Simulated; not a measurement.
# Relaxation around N on the O site in SnO₂

N on the O site in SnO₂, a crystal with space group P4₂/mnm: neutral, in a supercell of 72 atoms whose total spin moment was set to 1 μB. The atoms were relaxed with r²SCAN.

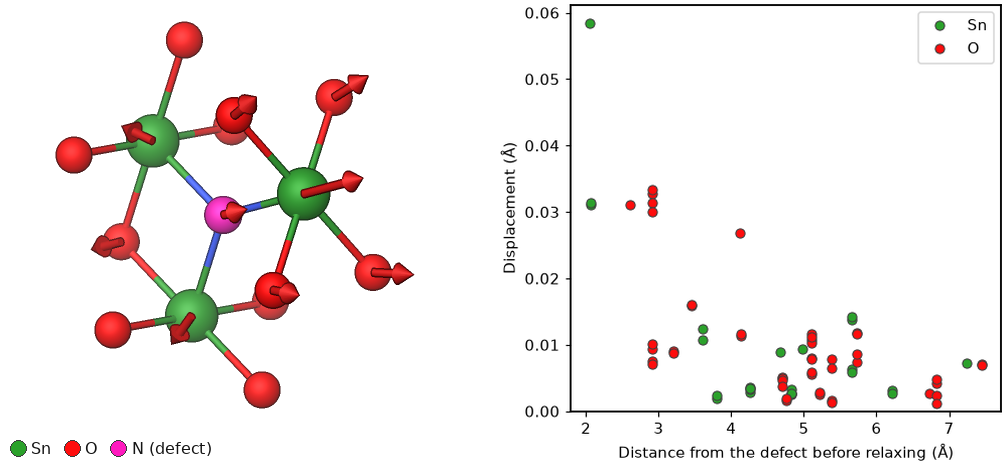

Left: the surroundings of the defect before relaxing, with arrows 26 times as long as the displacements. Right: how far each other atom moves.

The nearest neighbours of the N atom are three Sn. Their distance from it grows from 2.06 to 2.10 Å on average. The largest displacement of another atom is 0.06 Å; beyond 4.8 Å, half the shortest distance between a defect and its periodic image, no atom moves by more than 0.02 Å.

Measured cost: 5.8 min on 4 threads of Arm Neoverse V1, shared host (relaxation of atoms, r2SCAN, spin-polarised, Sn24NO47, 72 atoms, k-mesh 1×1×1, cutoff 500 eV).
